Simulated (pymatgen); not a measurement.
# CaC₂: X-ray and neutron lines compared

CaC₂ in the monoclinic space group C2/c, a = 6.596 Å, b = 4.163 Å, c = 7.384 Å and β = 107.3° (computed by DFT). The two patterns below are simulations from the same structure, for Cu Kα radiation (1.5418 Å) and neutrons of 1.494 Å (without magnetic scattering). The axis Q = 4π sin θ/λ doesn’t depend on the wavelength, so lines of the same planes stand at the same place.

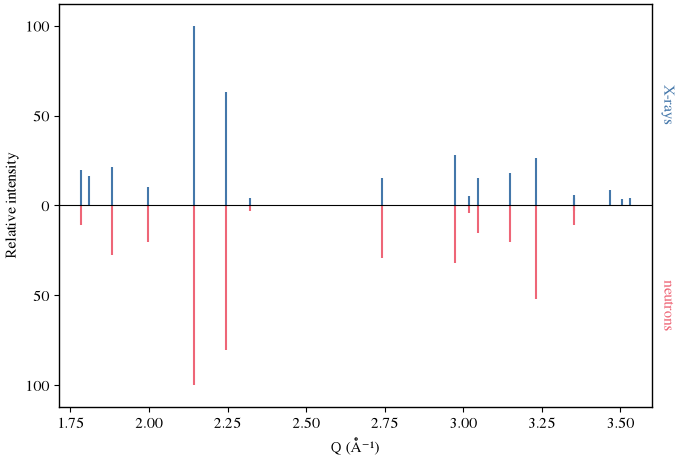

(111), at d = 2.930 Å, is the strongest line with both in the range shown. (311̄) goes from 26 % with X-rays to 52 % with neutrons. X-rays scatter from electrons, so Ca with 20 of them outweighs C with 6, and the atoms' scattering falls off towards high Q. Neutrons scatter from nuclei, without such a fall-off, and with scattering lengths that have nothing to do with the number of electrons: 4.7 fm for Ca and 6.6 fm for C. The X-ray pattern was computed with B factors of 0.6 to 0.7 Å², the neutron pattern with a B factor of 1.1 Å². Both patterns are scaled to their strongest line in the range shown; lines under about 1 % are missing. The structure is taken as given: this run doesn't tell whether it is the form that the compound takes at room conditions.

Measured cost of the runs behind these results (pymatgen, CaC2), all on 1 thread of Arm Neoverse V2, shared host:

| run | wall time |
| --- | --- |
| X-ray powder pattern | 1.3 s |
| neutron powder pattern | 1.3 s |
